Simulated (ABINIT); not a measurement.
# Phonons of Pt

Pt in the cubic space group Fm3̄m, with a = 3.970 Å. Frequencies computed with PBE in ABINIT by density-functional perturbation theory on 4 × 4 × 4 wavevectors (a plane-wave cutoff of 1034 eV and 12 × 12 × 12 k-points), at the computed lattice constants. The density of states beside it is slightly smoothed.

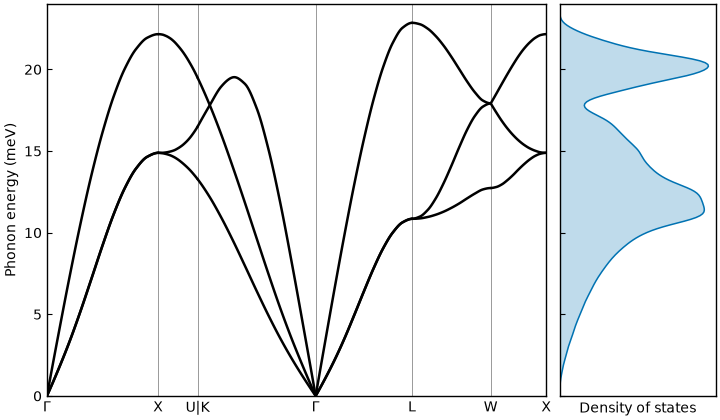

**What is the highest frequency on the path, in meV and in THz?** 22.9 meV, which is 5.53 THz.

**What do the slopes of the acoustic branches at Γ tell?** The slopes of the acoustic branches next to Γ give speeds of sound towards X of 1.5 km/s for the two transverse waves and 3.5 km/s for the longitudinal one.

**How many atoms does the primitive cell hold, judging by the number of branches?** One: there are 3 branches, three for each atom.

**Which of the acoustic branches coincide along a line from Γ?** Along Γ–X, for example, the two lowest branches coincide: they are the transverse acoustic pair, which reaches 14.9 meV at X.

Wall times in the study that this comes from, which may hold more runs than are used here (ABINIT, PBE, Pt, 1 atom, k-mesh 12×12×12, cutoff 38 Ha), on shared hosts:

| run | q-mesh | hardware | wall time |
| --- | --- | --- | --- |
| single point | – | 16 MPI ranks of Arm Neoverse V1 | 5.3 s |
| phonons by linear response | 4×4×4 | 16 MPI ranks of Arm Neoverse V1 | 16 min |
| phonon dispersion | 4×4×4 | 1 thread of Arm Neoverse V1 | 0.57 s |

Each time is that of one step. Some steps read the files of earlier runs, which need not all be listed here.
